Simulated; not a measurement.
System: NaMgF₃, space group Pm-3m (No. 221).

Input file:
```
crystal:
  lattice:
    - [3.8868830426, 0.0, 0.0]
    - [0.0, 3.8868830426, 0.0]
    - [0.0, 0.0, 3.8868830426]
  atoms:
    - { symbol: Na, position: [0.0, 0.0, 0.0] }
    - { symbol: Mg, position: [0.5, 0.5, 0.5] }
    - { symbol: F, position: [0.5, 0.5, 0.0] }
    - { symbol: F, position: [0.5, 0.0, 0.5] }
    - { symbol: F, position: [0.0, 0.5, 0.5] }
kpoints:
  mp_grid: { grid: [6, 6, 6] }
hamiltonian:
  xc: pbe
scf:
  occupations: { method: fixed }
dielectric: {}
```

Launched with:
```bash
dft run input.yaml --threads 4 --pin off --max-ram 5529MiB --backend cpu --events-out ev --progress --plain --runs-dir out
```

Method: Born effective charges by linear response at the zone centre, in units of the proton charge, Cartesian axes of the given cell; DFT, PBE, plane waves, PAW. Level: PBE, no spin polarisation.

| setting | value |
| --- | --- |
| periodic directions | 3 |
| potentials | PAW |
| wave cutoff | 420 eV |
| k mesh | 6×6×6 |

Predict the mean Born effective charge of each atom. The cases: Na; Mg; F 1; F 2; F 3.

The largest in size is that of Mg, 1.92 e, and the charges add up to 0.00 e. F 1, F 2 and F 3 are equally anisotropic; for F 1: its diagonal components run from −1.28 to −0.89 e.

| atom | mean Born effective charge (e) | Born charge xx (e) | Born charge zz (e) |
| --- | --- | --- | --- |
| Na | 1.14 | 1.138 | 1.138 |
| Mg | 1.92 | 1.917 | 1.917 |
| F 1 | −1.02 | −0.889 | −1.278 |
| F 2 | −1.02 | −0.889 | −0.889 |
| F 3 | −1.02 | −1.278 | −0.889 |

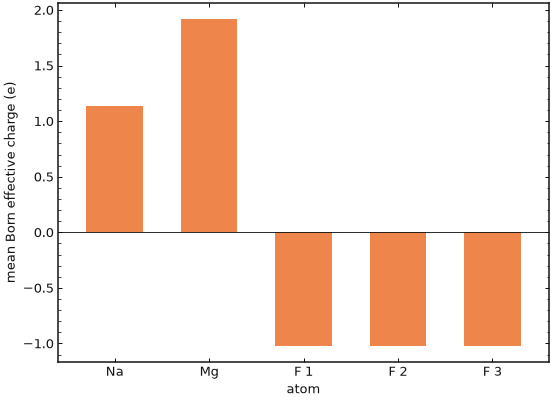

Run time: the run behind this (5 atoms in its input) needed 3.8 s of wall time on 4 threads of Arm Neoverse V2, with a peak memory of 0.46 GiB. The host was shared, and the program was a development build.
